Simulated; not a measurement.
# Structure of CsNbF₆

CsNbF₆ (space group R3̄, No. 148), a = 7.974 Å and c = 8.135 Å. Cell and atoms were relaxed with PBEsol.

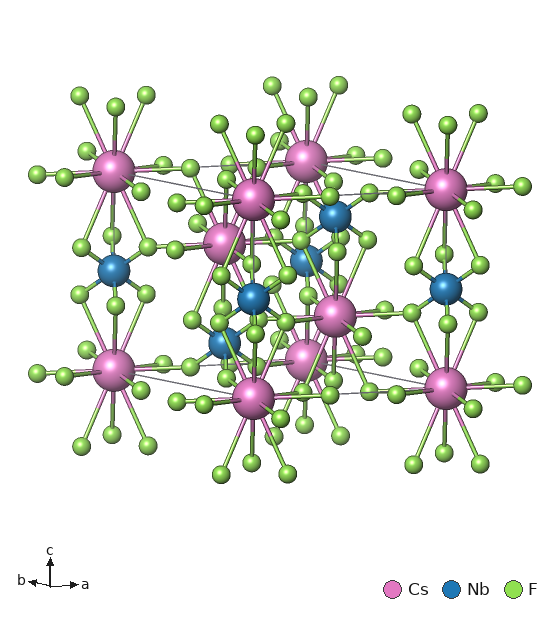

Atoms beyond the cell are drawn where they complete the neighbours of those inside.

## Exercises

1. How many F atoms surround each Cs, and how far away?
2. By how many F atoms is Nb surrounded, and in which shape?
3. And seen from F: to which atoms is it bound?

## Answers

1. Twelve F, six at 3.12 Å and six at 3.33 Å.
2. Six F, at the corners of an octahedron, 1.90 Å away.
3. To two Cs and one Nb.

The structure is taken as given: this run doesn't tell whether it is the form that the compound takes at room conditions.

Cost of the run (cell relaxation, PBEsol, CsNbF6, 8 atoms, k-mesh 5×5×5, cutoff 420 eV): 2.6 min of wall time on 1 thread of Arm Neoverse N1, shared host.
